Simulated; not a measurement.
## Single-point calculation of Zr₃O

The run: single-point calculation of Zr₃O (P6₃22, 8 atoms in the cell). Method and program: DFT PBEsol, scalar-relativistic, plane waves, PAW, PAW set soft_1, no spin polarisation.

The structure derives from an entry of the Crystallography Open Database. Figures and captions count atoms from 1; the log counts them from 0 in places.

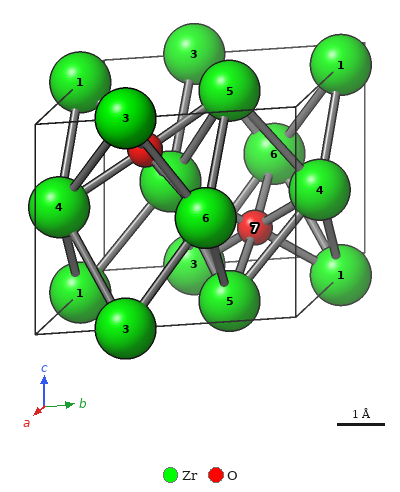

Fig. 1: The structure (ball-and-stick view of the cell of the calculation, seen slightly off an axis; atoms are numbered from 1 in the order of the input).

The input
```yaml
crystal:
  lattice:
    - [5.8497104291, 0.0, 0.0]
    - [-2.9248552145, 5.0659978364, 0.0]
    - [0.0, 0.0, 4.6984874166]
  atoms:
    - { symbol: Zr, position: [0.3461873, 0.0, 0.0] }
    - { symbol: Zr, position: [0.3461873, 0.3461873, 0.5] }
    - { symbol: Zr, position: [0.0, 0.3461873, 0.0] }
    - { symbol: Zr, position: [0.6538127, 0.0, 0.5] }
    - { symbol: Zr, position: [0.6538127, 0.6538127, 0.0] }
    - { symbol: Zr, position: [0.0, 0.6538127, 0.5] }
    - { symbol: O, position: [0.3333333333, 0.6666666667, 0.25] }
    - { symbol: O, position: [0.6666666667, 0.3333333333, 0.75] }
basis:
  ecutwfc: 520.0
kpoints:
  mp_grid: { grid: [9, 9, 8] }
hamiltonian:
  xc: pbesol
  pseudopotentials: { kind: paw, paw: { folder: soft_1 } }
scf:
  occupations: { method: gaussian, width: 0.15 }
output:
  forces: true
  stress: true
  eigenvalues: true
  write_density: true
  write_potential: true
  elf: true
  volumetric_format: npy
```

Hardware: 4 threads of Intel Xeon @ 2.90GHz (Ice Lake), 64 GiB of memory available, shared host.

Run as:
```bash
dft run input.yaml --threads 4 --pin off --max-ram 8192MiB --backend cpu --events-out ev --progress --plain --runs-dir out
```

Log
```
Warning: [file] the record states the generating functional pbe (its physics header spells it `PBE`), which answers neither for hamiltonian.xc's functional nor for the pbesol family's — results may be inconsistent (PPs are generated against a specific XC)
Warning: [file] the record states the generating functional pbe (its physics header spells it `PBE`), which answers neither for hamiltonian.xc's functional nor for the pbesol family's — results may be inconsistent (PPs are generated against a specific XC)
Engine: dft, x86_64-unknown-linux-gnu
Pseudopotentials: kind: paw
Pseudopotential: Zr, paw, valence charge 12, recommended cutoff 420 eV (normal), [file]
Pseudopotential: O, paw, valence charge 6, recommended cutoff 420 eV (normal), [file]
Functional definition: PBEsol
  exchange = pbesol_x
  correlation = pbesol_c
Crystal: 8 atoms, lattice volume = 139.238 Å³
Basis set: ecut = 520 eV, 3737 PW (Γ), exchange–correlation on 90×90×72 points (8 copies of the dense FFT grid, shifted against one another)
Bands: 51, of which v1, the nominal top of the filled ones, is band 42 counted from 1 (41 counted from 0)
Symmetry: 12 space group operations
Space group: P6322 (ITA 182), of the structure as read, at distance tolerance 5.2e-5 Å
k-points: 60 of 648 (time reversal used)
Non-local potential: Zr, projectors of the file, l = 0: 3, l = 1: 2, l = 2: 2, l = 3: 1
Non-local potential: O, projectors of the file, l = 0: 2, l = 1: 2, l = 2: 1
PAW form: soft (Blöchl's): semilocal exchange-correlation on the pseudo side does not see the compensation charge
PAW frozen core: Zr, regenerated for the run's functional, and the local potential with it (the file was generated under x = pbe(κ = 0.804, μ = 0.2195149727645171), c = pbe(β = 0.06672455060314922))
PAW frozen core: O, regenerated for the run's functional, and the local potential with it (the file was generated under x = pbe(κ = 0.804, μ = 0.2195149727645171), c = pbe(β = 0.06672455060314922))
PAW one-centre angular grid: Zr, 590 points (default); XC on 64 Gauss nodes
PAW one-centre angular grid: O, 110 points (default); XC on 64 Gauss nodes
Initial density: superposition of atomic densities (chi_scale 0.1, normalization cell, long waves kept (reshape's long-wave potential 0.07 eV rms))
Initial wavefunctions: pseudopotential atomic-orbital guess
Functional: x = pbesol(κ = 0.804, μ = 0.12345679012345678), c = pbesol(β = 0.046)
SCF iter   1: F=—  HF=-25907.884572 eV  |F-HF|=—  |Δ(HF+E_count)|=         —  Δρ=1.57e-1  dr2=4.53e1  ethr=3.10e-3  ⟨swp⟩=6.8  Hψ=12639  notcnv=0
preconditioner: auto → Kerker (q_TF=auto, 2.508 Å⁻¹)  [metal: Δε(μ)=0.031 eV  Ē_g=5.521 eV  σ=0.150 eV  W_gap=0.11  n_scr=32 (ndim 8)  ℏωp=18.9 eV  f_vac=0.000  D(μ)=5.16/eV (n_scr^D=44)]
SCF iter   2: F=—  HF=-25900.293194 eV  |F-HF|=—  |Δ(HF+E_count)|=    7.59e0  Δρ=5.28e-2  dr2=3.49e0  ethr=3.10e-3  ⟨swp⟩=4.2  Hψ=8049  notcnv=0  defer=96
SCF iter   3: F=—  HF=-25899.871071 eV  |F-HF|=—  |Δ(HF+E_count)|=   4.22e-1  Δρ=2.28e-2  dr2=1.54e0  ethr=3.10e-3  ⟨swp⟩=2.0  Hψ=5046  notcnv=0  defer=100
SCF iter   4: F=—  HF=-25899.480306 eV  |F-HF|=—  |Δ(HF+E_count)|=   3.91e-1  Δρ=7.24e-3  dr2=2.17e-1  ethr=1.84e-3  ⟨swp⟩=2.4  Hψ=4224  notcnv=0  defer=98
SCF iter   5: F=—  HF=-25899.424669 eV  |F-HF|=—  |Δ(HF+E_count)|=   5.56e-2  Δρ=2.05e-3  dr2=9.98e-3  ethr=2.59e-4  ⟨swp⟩=2.1  Hψ=4267  notcnv=0  defer=96
SCF iter   6: F=—  HF=-25899.422833 eV  |F-HF|=—  |Δ(HF+E_count)|=   1.84e-3  Δρ=3.42e-4  dr2=1.06e-4  ethr=1.19e-5  ⟨swp⟩=2.1  Hψ=4243  notcnv=0  defer=95
SCF iter   7: F=—  HF=-25899.422852 eV  |F-HF|=—  |Δ(HF+E_count)|=   1.96e-5  Δρ=5.74e-5  dr2=5.18e-6  ethr=1.26e-7  ⟨swp⟩=2.1  Hψ=5175  notcnv=0  defer=95
SCF iter   8: F=—  HF=-25899.422797 eV  |F-HF|=—  |Δ(HF+E_count)|=   5.55e-5  Δρ=1.04e-5  dr2=1.46e-7  ethr=6.17e-9  ⟨swp⟩=2.0  Hψ=5455  notcnv=0  defer=95
SCF iter   9: F=-25899.422797 eV  HF=-25899.422797 eV  |F-HF|=6.20e-9  |Δ(HF+E_count)|=   3.64e-8  Δρ=2.27e-6  dr2=1.07e-8  ethr=1.19e-10  ⟨swp⟩=19.0  Hψ=22495  notcnv=0
SCF 1 converged in 9 iterations: F = -25899.422797 eV  dr2 = 1.07e-8
  greatest PAW one-centre occupation: 0.995 electrons in one spin orbital (limit 2), on the Zr atom at site 5 (counted from 0), in its partial waves of l = 0
SCF converged after 9 iterations
Free energy (F): -25899.422797 eV
Harris-Foulkes:  -25899.422797 eV  (|F-HF|=6.20e-9)
Internal energy: -25899.365284 eV  (E = F + TS)
E sigma→0 (E₀):  -25899.394040 eV
Entropy (-TS):   -0.057513 eV (-7.189 meV/atom)
Fermi energy:    15.115567 eV
--- Per-component energies (eV) ---
  E_band       = -472.909710
  E_kinetic    = 2245.112536
  E_local      = -4233.880564  (includes V_loc(G=0)·N_el)
  E_nonlocal   = 564.143774
  E_hartree    = 1446.426551
  E_xc         = -1067.948956
  E_vxc        = -1282.089441  (∫ρ·V_xc dr)
  E_paw        = -17773.355014  (= ΣΔE_a)
  E_vpaw       = -659.051276  (= ΣTr[D̂ρ^β])
  E_aug_tail   = 0.000348  (compensation charges beyond the density's cutoff)
  E_ewald      = -7080.928859
  E_core_change = 1.064902  (= ΣΔE_core)
  E_smearing   = -0.057513  (= −TS)
  E_closure    = 0.000000  (closes the sum)
  Σ components = -25899.422797   (vs F -25899.422797, Δ=0.00e0)
--- Forces (eV/Å), atoms counted from 1 ---
  atom   1  Zr    -0.34215721     0.00000000     0.00000000
  atom   2  Zr    -0.17107861    -0.29631684     0.00000000
  atom   3  Zr     0.17107861    -0.29631684     0.00000000
  atom   4  Zr     0.34215721    -0.00000000     0.00000000
  atom   5  Zr     0.17107861     0.29631684    -0.00000000
  atom   6  Zr    -0.17107861     0.29631684    -0.00000000
  atom   7  O      0.00000000     0.00000000     0.00000000
  atom   8  O     -0.00000000    -0.00000000    -0.00000000
  max |Σ_I F_I| component: 5.78e-17 eV/Å
--- Stress (GPa, compression-positive) ---
       -5.436147      -0.000000      -0.000000
       -0.000000      -5.436147       0.000000
        0.000000       0.000000      16.465470
  P = ⅓ Tr σ = 1.8644 GPa (18.644 kbar)
--- Band table (eV; the first three rows and the last of 60) ---
  k-point 0: bands = ["-33.6874", "-33.5128", "-33.5128", "-33.4604", "-33.4604", "-33.4169", "-12.9627", "-12.1466", "-12.0348", "-11.9165", "-11.9165", "-11.8151", "-11.8151", "-11.6748", "-11.6748", "-11.6490", "-11.5970", "-11.5970", "-11.4419", "-11.4419", "-11.3589", "-11.2526", "-11.2526", "-11.0297", "-5.6113", "-4.5435", "7.8328", "8.0968", "8.0968", "8.2646", "8.2646", "8.8799", "10.4251", "13.1865", "13.1935", "13.2900", "13.2900", "13.6366", "13.6605", "13.6605", "15.7007", "15.7188", "15.7188", "16.1496", "16.1496", "16.1581", "16.1581", "16.3587", "16.3587", "16.6179", "17.7450"]
  k-point 1: bands = ["-33.6773", "-33.5118", "-33.5096", "-33.4635", "-33.4612", "-33.4275", "-12.9177", "-12.1141", "-12.0885", "-12.0266", "-11.9814", "-11.8657", "-11.8032", "-11.7110", "-11.6845", "-11.6058", "-11.5298", "-11.4980", "-11.4226", "-11.3813", "-11.3566", "-11.2714", "-11.2462", "-11.0844", "-5.5581", "-4.5746", "7.8087", "7.8542", "7.9324", "8.3716", "8.5660", "8.7795", "10.6539", "13.1741", "13.2580", "13.2929", "13.4820", "13.6334", "13.7998", "13.8342", "15.4296", "15.5219", "15.6758", "15.6953", "16.0703", "16.2442", "16.3968", "16.5816", "16.6152", "16.7979", "17.7185"]
  k-point 2: bands = ["-33.6486", "-33.5070", "-33.5029", "-33.4699", "-33.4658", "-33.4574", "-12.7889", "-12.2271", "-12.1438", "-12.0337", "-12.0201", "-11.9912", "-11.9324", "-11.7564", "-11.5649", "-11.5405", "-11.4906", "-11.4433", "-11.3346", "-11.3326", "-11.3031", "-11.2435", "-11.2381", "-11.2306", "-5.4138", "-4.6664", "7.5572", "7.6351", "7.9180", "8.5717", "8.5981", "8.7781", "11.2339", "13.2065", "13.3878", "13.5624", "13.7180", "13.7978", "14.1299", "14.1427", "15.1834", "15.1965", "15.2789", "15.5559", "15.6585", "16.1347", "16.3541", "16.7497", "17.2263", "17.2806", "17.8341"]
  k-point 59: bands = ["-33.5180", "-33.5180", "-33.5108", "-33.5108", "-33.4979", "-33.4979", "-12.6130", "-12.6130", "-12.1185", "-12.1185", "-12.0402", "-12.0402", "-11.6372", "-11.6372", "-11.5620", "-11.5620", "-11.4632", "-11.4632", "-11.3505", "-11.3505", "-11.2802", "-11.2802", "-11.2401", "-11.2401", "-5.0537", "-5.0537", "8.0665", "8.0665", "8.0692", "8.0692", "8.3763", "8.3763", "12.8744", "12.8744", "13.0782", "13.0782", "14.2507", "14.2507", "14.3270", "14.3270", "14.5132", "14.5132", "15.1957", "15.1957", "16.1666", "16.1666", "16.5112", "16.5112", "17.4452", "17.4452", "17.8280"]
```

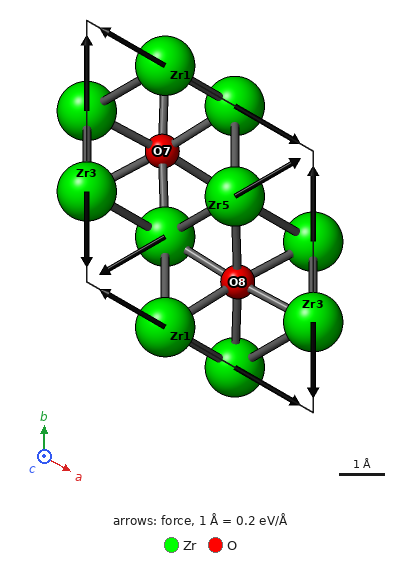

Fig. 2: Forces on the atoms as black arrows (ball-and-stick view of the cell of the calculation, along the c axis; atoms are numbered from 1 in the order of the input). The largest act on all 6 Zr atoms (0.34 eV/Å). The geometry is not a stationary point of this energy.

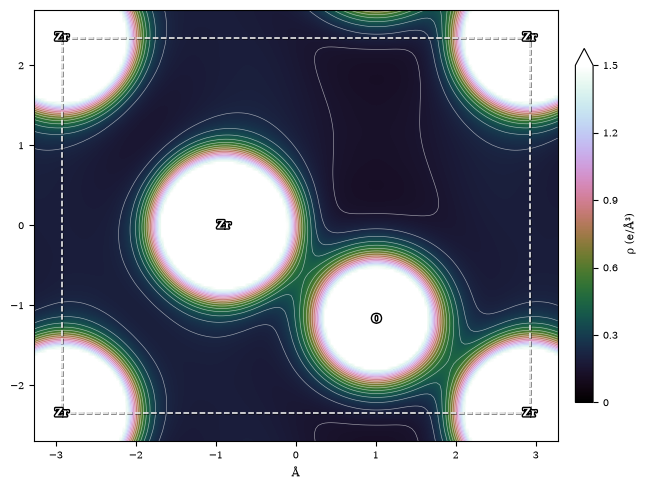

Fig. 3: Valence charge density (pseudo) on the (100) plane of the conventional cell. Zr–O (2.25 Å): ρ at the midpoint is about 0.45 e/Å³. Zr–Zr (3.10 Å): ρ is about 0.19 e/Å³ halfway. Away from the nuclei the density in this plane falls to 0.12 e/Å³ at its lowest. The fields are those of the smooth PAW valence density.

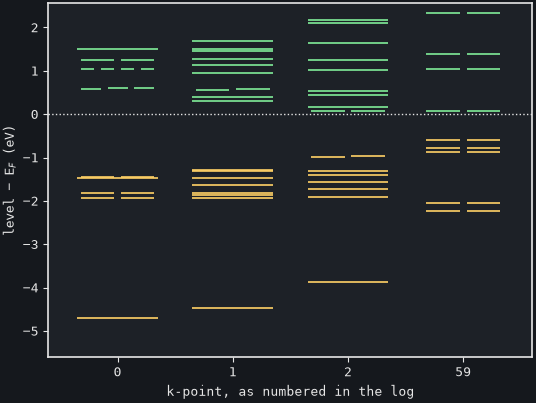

Fig. 4: Kohn–Sham levels near the Fermi level (dotted) at the few k-points that the log prints; levels within 0.02 eV of each other stand side by side. The system is metallic on the full mesh.

Results in brief

- outcome: converged
- space group (tolerance 0.01 Å): P6₃22 (182)
- electrons treated: 84
- free energy: −25899.4228 eV
- Fermi energy: 15.116 eV
- gap on the k-point mesh: none (metallic)
- pressure: 1.86 GPa
- largest force (length of the vector): 0.342 eV/Å
- wall time: 14 s (CPU time 55 s)
- peak memory: 0.82 GiB

Notes

The program warns: the PAW datasets were made with another functional.
